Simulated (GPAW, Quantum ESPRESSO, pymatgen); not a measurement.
# PbSe (Clausthalite): relaxed cells against the measured structure

A determination of PbSe (Clausthalite) (doi:10.1107/S0108270187091509, 1987; from the Crystallography Open Database) has the symmetry Fm-3m by its coordinates and, in the standard setting, a = 6.1213 Å, at 298 K. Of 1 other database entry left by a screen for date, conditions and known doubts (one for each paper, copies merged, outliers from papers on other subjects dropped), 1 agrees within 0.3 % on the edges; its volume differs by +0.1 %. An edge of 6.124 Å at 300 K is reported in pmc:6486597. The calculations give a static lattice, without the thermal and zero-point expansion that the measured cell holds, so a cell somewhat smaller than measured can be the better one. How near does each level of theory come, and at what cost?

Method: plane-wave DFT, scalar-relativistic, without spin-orbit coupling; levels PBE, PBEsol, LDA, vdW-DF-cx, rev-vdW-DF2 and PBE-D3(BJ), program as each step says, in Quantum ESPRESSO 7.5.

## Step 1: The structure

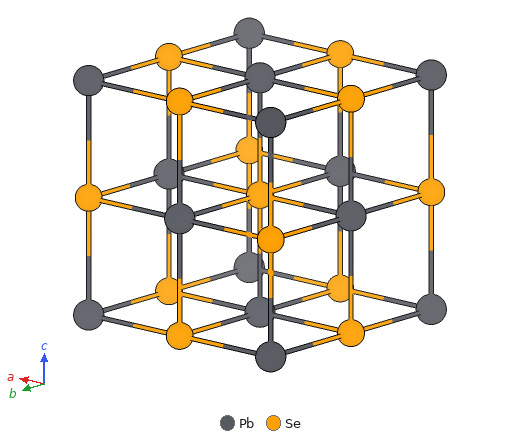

The starting structure, seen from a free direction (lead dark grey, selenium orange). This picture shows the conventional cell, with its axes. Some periodic images of atoms are drawn too.

## Step 2: PBE, the base run (Quantum ESPRESSO, GBRV 1.5 ultrasoft)

PBE is the base level; it sets the cell against which the other runs are read. The cutoff is 544 eV.

Contents of pw.in:

```
&control
  calculation = 'vc-relax'
  pseudo_dir = './'
  outdir = './tmp'
  disk_io = 'none'
  tstress = .true.
  tprnfor = .true.
  forc_conv_thr = 3.89e-04
  etot_conv_thr = 1.0e-4
  nstep = 60
/
&system
  ibrav = 0
  nat = 2
  ntyp = 2
  ecutwfc = 40
  ecutrho = 240
  occupations = 'smearing'
  smearing = 'fd'
  degauss = 0.00367
/
&electrons
  conv_thr = 1.0e-08
  mixing_beta = 0.4
  electron_maxstep = 120
/
&ions
/
&cell
  press_conv_thr = 0.15
/
ATOMIC_SPECIES
  Pb 207.200 pb_pbe_v1.uspp.F.UPF
  Se 78.971 se_pbe_v1.uspp.F.UPF
CELL_PARAMETERS angstrom
  0.00000000 3.06065000 3.06065000
  3.06065000 0.00000000 3.06065000
  3.06065000 3.06065000 0.00000000
ATOMIC_POSITIONS crystal
  Pb 0.00000000 0.00000000 0.00000000
  Se 0.50000000 0.50000000 0.50000000
K_POINTS automatic
  8 8 8 0 0 0
```

Command:

```
$ OMP_NUM_THREADS=1 mpirun -n 4 pw.x -nk 4 -in pw.in > pw.x.log
```

The program printed:

```text
Program PWSCF v.7.5 starts

     This program is part of the open-source Quantum ESPRESSO suite
     for quantum simulation of materials; please cite
         "P. Giannozzi et al., J. Phys.:Condens. Matter 21 395502 (2009);
         "P. Giannozzi et al., J. Phys.:Condens. Matter 29 465901 (2017);
         "P. Giannozzi et al., J. Chem. Phys. 152 154105 (2020);
          URL
     in publications or presentations arising from this work. More details at

     Parallel version (MPI & OpenMP), running on       4 processor cores
     Number of MPI processes:                 4
     Threads/MPI process:                     1

     MPI processes distributed on     1 nodes
     280667 MiB available memory on the printing compute node when the environment starts

     Current dimensions of program PWSCF are:
     Max number of different atomic species (ntypx) = 10
     Max number of k-points (npk) =  40000
     Max angular momentum in pseudopotentials (lmaxx) =  4
     Message from routine setup:
     using ibrav=0 with symmetry is DISCOURAGED, use correct ibrav instead

     K-points division:     npool     =       4
     Subspace diagonalization in iterative solution of the eigenvalue problem:
     a serial algorithm will be used

     G-vector sticks info
     --------------------
     sticks:   dense  smooth     PW     G-vecs:    dense   smooth      PW
     Sum        1111     745    223                24309    13323    2229

     Using Slab Decomposition

     bravais-lattice index     =            0
     lattice parameter (alat)  =       8.1795  a.u.
     unit-cell volume          =     386.9614 (a.u.)^3
     number of atoms/cell      =            2
     number of atomic types    =            2
     number of electrons       =        20.00
     number of Kohn-Sham states=           14
     kinetic-energy cutoff     =      40.0000  Ry
     charge density cutoff     =     240.0000  Ry
     scf convergence threshold =      1.0E-08
     mixing beta               =       0.4000
     number of iterations used =            8  plain     mixing
     energy convergence thresh.=      1.0E-04
     force convergence thresh. =      3.9E-04
     press convergence thresh. =      1.5E-01
     Exchange-correlation= SLA  PW   PBE  PBE
                           (   1   4   3   4   0   0   0)
     nstep                     =           60

     celldm(1)=   8.179515  celldm(2)=   0.000000  celldm(3)=   0.000000
     celldm(4)=   0.000000  celldm(5)=   0.000000  celldm(6)=   0.000000

     crystal axes: (cart. coord. in units of alat)
               a(1) = (   0.000000   0.707107   0.707107 )
               a(2) = (   0.707107   0.000000   0.707107 )
               a(3) = (   0.707107   0.707107   0.000000 )

     reciprocal axes: (cart. coord. in units 2 pi/alat)
               b(1) = ( -0.707107  0.707107  0.707107 )
               b(2) = (  0.707107 -0.707107  0.707107 )
               b(3) = (  0.707107  0.707107 -0.707107 )

     PseudoPot. # 1 for Pb read from file:
     ./pb_pbe_v1.uspp.F.UPF
     Pseudo is Ultrasoft + core correction, Zval = 14.0
     Generated by new atomic code, or converted to UPF format
     Using radial grid of  899 points,  6 beta functions with:
                l(1) =   0
                l(2) =   0
                l(3) =   1
                l(4) =   1
                l(5) =   2
                l(6) =   2
     Q(r) pseudized with  6 coefficients,  rinner =    1.000   1.000   1.000
                                                       1.000   1.000

     PseudoPot. # 2 for Se read from file:
     ./se_pbe_v1.uspp.F.UPF
     Pseudo is Ultrasoft + core correction, Zval =  6.0
     Generated by new atomic code, or converted to UPF format
     Using radial grid of  877 points,  6 beta functions with:
                l(1) =   0
                l(2) =   0
                l(3) =   1
                l(4) =   1
[...]
Q(r) pseudized with  8 coefficients,  rinner =    1.300   1.300   1.300
                                                       1.300   1.300

     atomic species   valence    mass     pseudopotential
     Pb               14.00   207.20000     Pb( 1.00)
     Se                6.00    78.97100     Se( 1.00)

     48 Sym. Ops., with inversion, found

   Cartesian axes

     site n.     atom                  positions (alat units)
         1        Pb     tau(   1) = (   0.0000000   0.0000000   0.0000000  )
         2        Se     tau(   2) = (   0.7071068   0.7071068   0.7071068  )

     number of k points=    29  Fermi-Dirac smearing, width (Ry)=  0.0037
     [... k-point list left out ...]

     Dense  grid:    24309 G-vectors     FFT dimensions: (  45,  45,  45)

     Smooth grid:    13323 G-vectors     FFT dimensions: (  36,  36,  36)

     Estimated max dynamical RAM per process >      44.86 MB

     Estimated total dynamical RAM >     161.65 MB

     Check: negative core charge=   -0.000003

     Initial potential from superposition of free atoms

     starting charge      19.9976, renormalised to      20.0000

     negative rho (up, down):  1.543E-02 0.000E+00
     Starting wfcs are   13 randomized atomic wfcs +    1 random wfcs

     total cpu time spent up to now is        1.7 secs

     per-process dynamical memory:    42.3 Mb

[...]
celldm(1)=   8.179515  celldm(2)=   0.000000  celldm(3)=   0.000000
     celldm(4)=   0.000000  celldm(5)=   0.000000  celldm(6)=   0.000000

     crystal axes: (cart. coord. in units of alat)
               a(1) = (   0.000000   0.717672   0.717672 )
               a(2) = (   0.717672  -0.000000   0.717672 )
               a(3) = (   0.717672   0.717672  -0.000000 )

     reciprocal axes: (cart. coord. in units 2 pi/alat)
               b(1) = ( -0.696697  0.696697  0.696697 )
               b(2) = (  0.696697 -0.696697  0.696697 )
               b(3) = (  0.696697  0.696697 -0.696697 )

     PseudoPot. # 1 for Pb read from file:
     ./pb_pbe_v1.uspp.F.UPF
     Pseudo is Ultrasoft + core correction, Zval = 14.0
     Generated by new atomic code, or converted to UPF format
     Using radial grid of  899 points,  6 beta functions with:
[...]
Q(r) pseudized with  6 coefficients,  rinner =    1.000   1.000   1.000
                                                       1.000   1.000

     PseudoPot. # 2 for Se read from file:
     ./se_pbe_v1.uspp.F.UPF
     Pseudo is Ultrasoft + core correction, Zval =  6.0
     Generated by new atomic code, or converted to UPF format
     Using radial grid of  877 points,  6 beta functions with:
[...]
l(2) =   0
                l(3) =   1
                l(4) =   1
                l(5) =   2
                l(6) =   2
     Q(r) pseudized with  8 coefficients,  rinner =    1.300   1.300   1.300
                                                       1.300   1.300

     atomic species   valence    mass     pseudopotential
     Pb               14.00   207.20000     Pb( 1.00)
     Se                6.00    78.97100     Se( 1.00)

     48 Sym. Ops., with inversion, found

   Cartesian axes

     site n.     atom                  positions (alat units)
         1        Pb     tau(   1) = (  -0.0000000   0.0000000  -0.0000000  )
         2        Se     tau(   2) = (   0.7176719   0.7176719   0.7176719  )

     number of k points=    29  Fermi-Dirac smearing, width (Ry)=  0.0037
     [... k-point list left out ...]

     Dense  grid:    25509 G-vectors     FFT dimensions: (  45,  45,  45)

     Smooth grid:    13803 G-vectors     FFT dimensions: (  36,  36,  36)

     Estimated max dynamical RAM per process >      46.88 MB

     Estimated total dynamical RAM >     168.82 MB

     Check: negative core charge=   -0.000003

     Initial potential from superposition of free atoms

     starting charge      19.9976, renormalised to      20.0000

[...]
Starting wfcs are   13 randomized atomic wfcs +    1 random wfcs

[...]
per-process dynamical memory:    43.9 Mb

     Self-consistent Calculation

[...]
c_bands:  2 eigenvalues not converged
     c_bands:  1 eigenvalues not converged
[...]
total energy              =    -207.84266229 Ry
[...]
iteration #  5     ecut=    40.00 Ry     beta= 0.40
     Davidson diagonalization with overlap
     ethr =  4.89E-08,  avg # of iterations =  8.3

[...]
total cpu time spent up to now is       38.2 secs

     total energy              =    -207.84267259 Ry
     estimated scf accuracy    <       0.00000209 Ry

     iteration #  6     ecut=    40.00 Ry     beta= 0.40
     Davidson diagonalization with overlap
     ethr =  1.05E-08,  avg # of iterations =  3.4

[...]
total cpu time spent up to now is       38.9 secs

     total energy              =    -207.84267322 Ry
     estimated scf accuracy    <       0.00000022 Ry

     iteration #  7     ecut=    40.00 Ry     beta= 0.40
     Davidson diagonalization with overlap
     ethr =  1.08E-09,  avg # of iterations =  5.6

     negative rho (up, down):  1.523E-02 0.000E+00

     total cpu time spent up to now is       39.8 secs

     total energy              =    -207.84267337 Ry
     estimated scf accuracy    <          2.7E-09 Ry

     iteration #  8     ecut=    40.00 Ry     beta= 0.40
     Davidson diagonalization with overlap
     ethr =  1.36E-11,  avg # of iterations =  7.1

     negative rho (up, down):  1.523E-02 0.000E+00

     total cpu time spent up to now is       40.9 secs

     total energy              =    -207.84267338 Ry
     estimated scf accuracy    <          2.5E-09 Ry

     iteration #  9     ecut=    40.00 Ry     beta= 0.40
     Davidson diagonalization with overlap
     ethr =  1.24E-11,  avg # of iterations =  2.0

     negative rho (up, down):  1.523E-02 0.000E+00

     total cpu time spent up to now is       41.5 secs

     End of self-consistent calculation
     [... eigenvalues left out ...]
     the Fermi energy is     7.7012 ev

!    total energy              =    -207.84267339 Ry
     estimated scf accuracy    <          4.3E-11 Ry
     smearing contrib. (-TS)   =      -0.00000794 Ry
     internal energy E=F+TS    =    -207.84266545 Ry

     The total energy is F=E-TS. E is the sum of the following terms:
     one-electron contribution =     -42.09215734 Ry
     hartree contribution      =      33.50504016 Ry
     xc contribution           =     -93.06143304 Ry
     ewald contribution        =    -106.19411523 Ry

     convergence has been achieved in   9 iterations

     negative rho (up, down):  1.523E-02 0.000E+00

     Forces acting on atoms (cartesian axes, Ry/au):

     atom    1 type  1   force =    -0.00000000   -0.00000000    0.00000000
     atom    2 type  2   force =     0.00000000    0.00000000   -0.00000000

     Total force =     0.000000     Total SCF correction =     0.000000

     Computing stress (Cartesian axis) and pressure

     negative rho (up, down):  1.523E-02 0.000E+00
          total   stress  (Ry/bohr**3)                   (kbar)     P=       -0.04
  -0.00000027   0.00000000   0.00000000           -0.04        0.00        0.00
   0.00000000  -0.00000027   0.00000000            0.00       -0.04        0.00
   0.00000000   0.00000000  -0.00000027            0.00        0.00       -0.04

     Message from routine punch:
     Nothing written, as per user request (disk_io='none')

     [... timings left out ...]
=------------------------------------------------------------------------------=
   JOB DONE.
=------------------------------------------------------------------------------=
```

The job ended after 43 s (4 MPI ranks of Arm Neoverse N1, shared host; peak memory 0.33 GiB).

Relaxation path:

```csv
step,energy less that of the first step (eV),largest force (eV/Å),volume (Å³)
1,0.0000,0.0000,57.34
2,-0.0083,0.0000,58.02
3,-0.0144,0.0000,58.76
4,-0.0179,0.0000,59.90
5,-0.0179,0.0000,59.95
6,-0.0183,0.0000,59.95
```

```csv
"conventional cell, symmetrised",before,after,change
a (Å),6.121,6.213,+1.5 %
b (Å),6.121,6.213,+1.5 %
c (Å),6.121,6.213,+1.5 %
volume (Å³/atom),28.67,29.98,+4.5 %
```

The relaxed structure:

```xyz
2
Lattice="0.0000 3.1064 3.1064 3.1064 0.0000 3.1064 3.1064 3.1064 0.0000" Properties=species:S:1:pos:R:3 pbc="T T T"
Pb    0.0000    0.0000    0.0000
Se    3.1064    3.1064    3.1064
```

Quantum ESPRESSO ends a cell relaxation with one calculation on a basis chosen anew, whose energy isn't comparable with those of the walk. The program keeps the symmetry of the start, so no distortion to lower symmetry was tested.

Conventional cell: a = 6.2128 Å (+1.49 %); volume 29.975 Å³ an atom.

PBE: volume error +4.5 %.

## Step 3: PBEsol

PBEsol was built with lattice constants of solids in mind.

Changes to pw.in since step 2:

```diff
@@ -32,4 +32,4 @@
 ATOMIC_SPECIES
-  Pb 207.200 pb_pbe_v1.uspp.F.UPF
-  Se 78.971 se_pbe_v1.uspp.F.UPF
+  Pb 207.200 pb_pbesol_v1.uspp.F.UPF
+  Se 78.971 se_pbesol_v1.uspp.F.UPF
 CELL_PARAMETERS angstrom
```

The program printed:

```text
[banner, memory and clock lines left out]
Program PWSCF v.7.5 starts

          URL

     Message from routine setup:
     using ibrav=0 with symmetry is DISCOURAGED, use correct ibrav instead

     G-vector sticks info

     bravais-lattice index     =            0
     lattice parameter (alat)  =       8.1795  a.u.
     unit-cell volume          =     386.9614 (a.u.)^3
     number of atoms/cell      =            2
[...]
Computing stress (Cartesian axis) and pressure

     negative rho (up, down):  1.505E-02 0.000E+00
          total   stress  (Ry/bohr**3)                   (kbar)     P=        0.08
[...]
-0.00000000   0.00000057  -0.00000000           -0.00        0.08       -0.00
   0.00000000  -0.00000000   0.00000057            0.00       -0.00        0.08

     Message from routine punch:
     Nothing written, as per user request (disk_io='none')

     [... timings left out ...]
[key lines of the parts left out:]
!    total energy              =    -207.27147350 Ry
the Fermi energy is     8.3128 ev
convergence has been achieved in  10 iterations
```

Elapsed: 36 s, on 4 MPI ranks; peak memory 0.32 GiB.

Conventional cell: a = 6.0962 Å (-0.41 %); volume 28.319 Å³ an atom.

PBEsol: volume error -1.2 %, against +4.5 % for PBE; the edges move by 1.88 % at most.

## Step 4: LDA

The local density approximation comes next; it usually gives cells that are too small.

Changes to pw.in since step 3:

```diff
@@ -32,4 +32,4 @@
 ATOMIC_SPECIES
-  Pb 207.200 pb_pbesol_v1.uspp.F.UPF
-  Se 78.971 se_pbesol_v1.uspp.F.UPF
+  Pb 207.200 pb_lda_v1.uspp.F.UPF
+  Se 78.971 se_lda_v1.uspp.F.UPF
 CELL_PARAMETERS angstrom
```

The program printed:

```text
[banner, memory and clock lines left out]
Program PWSCF v.7.5 starts

          URL

     Message from routine setup:
     using ibrav=0 with symmetry is DISCOURAGED, use correct ibrav instead

     G-vector sticks info

     bravais-lattice index     =            0
     lattice parameter (alat)  =       8.1795  a.u.
     unit-cell volume          =     386.9614 (a.u.)^3
     number of atoms/cell      =            2
[...]
Computing stress (Cartesian axis) and pressure

     negative rho (up, down):  1.644E-02 0.000E+00
          total   stress  (Ry/bohr**3)                   (kbar)     P=        0.10
[...]
-0.00000000   0.00000066   0.00000000           -0.00        0.10        0.00
   0.00000000   0.00000000   0.00000066            0.00        0.00        0.10

     Message from routine punch:
     Nothing written, as per user request (disk_io='none')

     [... timings left out ...]
[key lines of the parts left out:]
!    total energy              =    -207.29479462 Ry
the Fermi energy is     8.5572 ev
convergence has been achieved in   8 iterations
```

It took 38 s on 4 MPI ranks; peak memory 0.32 GiB.

Conventional cell: a = 6.0338 Å (-1.43 %); volume 27.459 Å³ an atom.

LDA: volume error -4.2 %, against +4.5 % for PBE; the edges move by 2.88 % at most.

## Step 5: vdW-DF-cx

vdW-DF-cx is a nonlocal functional that holds dispersion in the density itself; it runs on the PBE potentials.

Changes to pw.in since step 4:

```diff
@@ -20,2 +20,3 @@
   degauss = 0.00367
+  input_dft = 'vdw-df-cx'
 /
@@ -32,4 +33,4 @@
 ATOMIC_SPECIES
-  Pb 207.200 pb_lda_v1.uspp.F.UPF
-  Se 78.971 se_lda_v1.uspp.F.UPF
+  Pb 207.200 pb_pbe_v1.uspp.F.UPF
+  Se 78.971 se_pbe_v1.uspp.F.UPF
 CELL_PARAMETERS angstrom
```

The program printed:

```text
[banner, memory and clock lines left out]
Program PWSCF v.7.5 starts

          URL

     IMPORTANT: XC functional enforced from input :
     Exchange-correlation= VDW-DF-CX
                           (   1   4  27   0   1   0   0)
     Any further DFT definition will be discarded
     Please, verify this is what you really want

     Message from routine setup:
     using ibrav=0 with symmetry is DISCOURAGED, use correct ibrav instead

[...]
-0.00000000  -0.00000000  -0.00000001           -0.00       -0.00       -0.00

     Message from routine punch:
     Nothing written, as per user request (disk_io='none')

     [... timings left out ...]
Note: The following floating-point exceptions are signalling: IEEE_UNDERFLOW_FLAG
Note: The following floating-point exceptions are signalling: IEEE_UNDERFLOW_FLAG
Note: The following floating-point exceptions are signalling: IEEE_UNDERFLOW_FLAG
Note: The following floating-point exceptions are signalling: IEEE_UNDERFLOW_FLAG
[key lines of the parts left out:]
!    total energy              =    -207.18547778 Ry
the Fermi energy is     8.2161 ev
convergence has been achieved in  10 iterations
```

It took 78 s on 4 MPI ranks; peak memory 0.51 GiB.

Conventional cell: a = 6.1153 Å (-0.10 %); volume 28.587 Å³ an atom.

vdW-DF-cx: volume error -0.3 %, against +4.5 % for PBE; the edges move by 1.57 % at most.

(Continued in part 2 of 2.)

[Logs are printed without paths, hosts, clocks, repeated set-up lines and the standing remarks that a program may print on its own settings, such as how far it seeks lower states.]

[Hosts, paths, dates, database ids (printed as entryN), source tags and the programs' standing remarks are cut or masked in the printed files.]

[Quantum ESPRESSO's closing line is left out.]
